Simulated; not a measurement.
# Single-point calculation of Si4O (part 1 of 3)

System: Si4O (slab, 5 atoms in the cell).
Method: DFT PBE+D3(BJ), scalar-relativistic, plane waves, PAW, PAW set soft_1, spin-polarised.

The structure derives from an entry of the Crystallography Open Database. Figures and captions count atoms from 1; the log counts them from 0 in places.

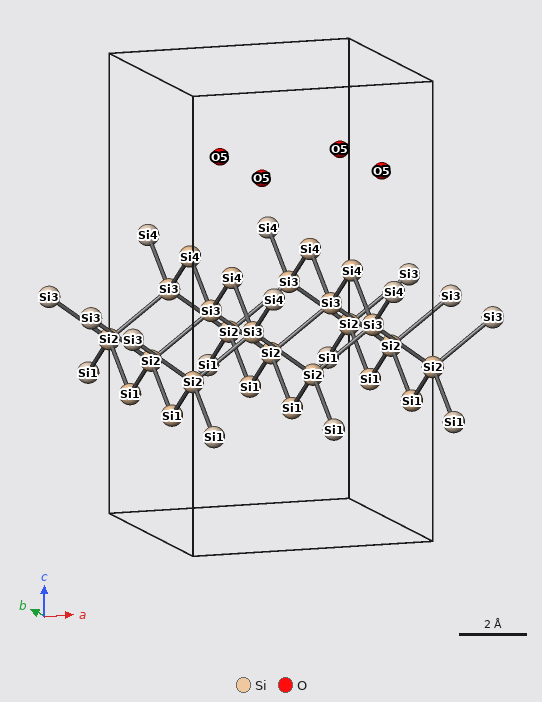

Fig. 1: The input geometry (ball-and-stick view of the 2 × 2 repeat of the cell, with the vacuum cut short, seen slightly off an axis; neighbours outside the cell are drawn fainter; atoms are numbered from 1 in the order of the input).

**Input file**
```yaml
crystal:
  lattice:
    - [3.8333442603, 0.0, 0.0]
    - [0.0, 3.8333442603, 0.0]
    - [0.0, 0.0, 21.1034818054]
  atoms:
    - { symbol: Si, position: [0.0, 0.5, 0.1895421825] }
    - { symbol: Si, position: [0.0, 0.0, 0.2537634268] }
    - { symbol: Si, position: [0.5, 0.0, 0.3207061911] }
    - { symbol: Si, position: [0.5, 0.5, 0.3839879068] }
    - { symbol: O, position: [0.75, 0.5, 0.5261445437], spin: 2.0 }
basis:
  ecutwfc: 420
kpoints:
  mp_grid: { grid: [7, 7, 1] }
hamiltonian:
  xc: pbe
  pseudopotentials: { kind: paw, paw: { folder: soft_1 } }
  dispersion: d3bj
scf:
  occupations: { method: gaussian, width: 0.05 }
output:
  forces: true
  eigenvalues: true
  populations: true
magnetization:
  spin_polarized: true
efield:
  axis: 3
  dipole_correction: true
  ramp_width: 0.04
```

Machine: 1 thread of Arm Neoverse N1, 98 GiB of memory available, shared host.

Run as:
```bash
dft run input.yaml --threads 1 --pin off --max-ram 3072MiB --backend cpu --events-out ev --progress --plain --runs-dir out
```

**Log**
```
Engine: dft, aarch64-unknown-linux-gnu
Pseudopotentials: kind: paw
Pseudopotential: Si, paw, valence charge 4, recommended cutoff 420 eV (normal), [file]
Pseudopotential: O, paw, valence charge 6, recommended cutoff 420 eV (normal), [file]
Functional definition: PBE
  parameter kappa = 0.804
  parameter beta = 0.06672455060314922
  exchange = pbe_x(kappa = kappa, mu = beta*pi^2/3)
  correlation = pbe_c(beta = beta)
Crystal: 5 atoms, lattice volume = 310.106 Å³
Basis set: ecut = 420 eV, 6095 PW (Γ), exchange–correlation on 54×54×288 points (8 copies of the dense FFT grid, shifted against one another)
Bands: 17, of which v1, the nominal top of the filled ones, is band 11 counted from 1 (10 counted from 0)
Symmetry: 2 space group operations
k-points: 16 of 49 (time reversal used)
Non-local potential: Si, projectors of the file, l = 0: 2, l = 1: 2, l = 2: 1
Non-local potential: O, projectors of the file, l = 0: 2, l = 1: 2, l = 2: 1
PAW form: soft (Blöchl's): semilocal exchange-correlation on the pseudo side does not see the compensation charge
PAW one-centre angular grid: Si, 110 points (default); XC on 64 Gauss nodes
PAW one-centre angular grid: O, 110 points (default); XC on 64 Gauss nodes
Starting moments: Σ|m| = 2 μB on 1 of 5 sites
Initial wavefunctions: pseudopotential atomic-orbital guess
Functional: x = pbe(κ = 0.804, μ = 0.2195149727645171), c = pbe(β = 0.06672455060314922)
```

Run time: the PBE+D3(BJ) single point behind this (5 atoms in its input) took 83 s on one thread of Arm Neoverse N1. The machine was shared, so the time is rough. The program was a development build.
